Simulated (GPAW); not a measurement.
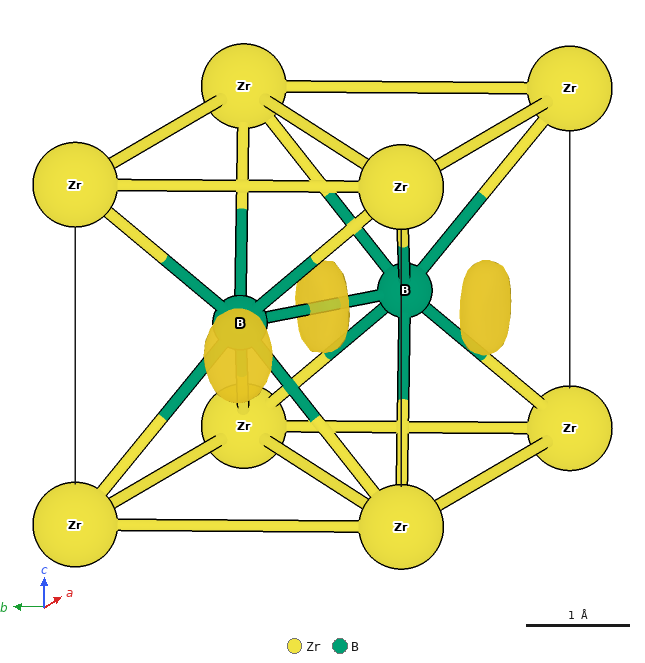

Figure 1: ZrB2. Isosurface of the electron localisation function at 0.8 (yellow), seen at an oblique angle. Core shells and regions of very low density are left out. Sticks mark near contacts.

Space group P6/mmm.

Computed with GPAW 26.7.0, GPAW Kohn-Sham DFT of a periodic cell, PBE, GPAW PAW data sets (gpaw-data 1.2.1).

In a PAW calculation such maps are meaningful between the atoms, not at the nuclei.

### Describe the localisation domains.

The surface consists of three regions between bonded B–B atoms (shared pairs), counted in one cell of 3 atoms. Regions shared between cells count once.

Values along the shortest contacts:
B–B (1.83 Å): the ELF peaks at about 0.85 between the atoms. Zr–B (2.54 Å): the ELF peaks at about 0.60 in the valence shell of B, 0.8 Å from its nucleus, and is about 0.20 at the midpoint.

Cost: the PBE single point behind this (3 atoms in its input) took 43 s of wall time on one thread of Arm Neoverse V1. The host was shared with other jobs, which can slow a run.
